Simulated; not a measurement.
# Reflectivity of PdAu

PdAu in the trigonal space group R3̄m, with a = 2.852 Å and c = 13.836 Å. The response was computed with PBEsol, from independent transitions between the bands, on a mesh of 16 × 16 × 16 k-points. The carriers enter as a Drude term with a damping of 0.20 eV, which is set by hand. The field points across the optic axis.

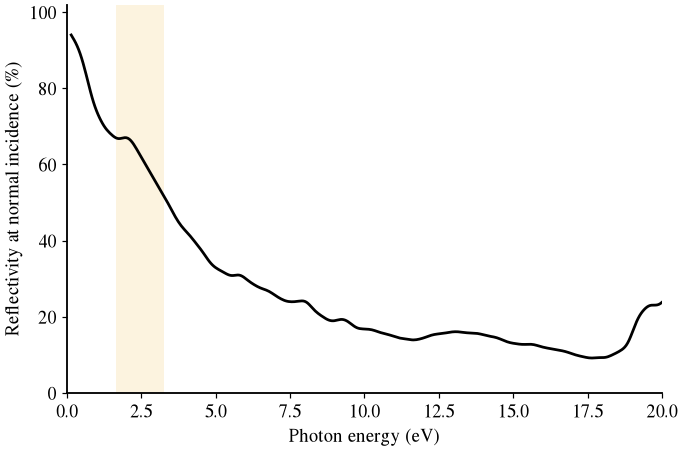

At 0.5 eV the metal reflects 88 % of the light. Within the visible range (shaded) the value runs between 52 and 67 %. Reflectivity falls under one half at 3.4 eV. The carriers alone would have a plasma energy of 6.2 eV; transitions between bands shape the curve as well.

Local fields are left out. Spin–orbit coupling, sizeable for Au, isn't included. The run says nothing on whether this crystal structure is the stable one.

Cost of the run (SCF and optical response, PBEsol, PdAu, 2 atoms, k-mesh 12×12×12, cutoff 420 eV, dense mesh 16×16×16): 20 min of wall time on 2 threads of Arm Neoverse N1, shared host.
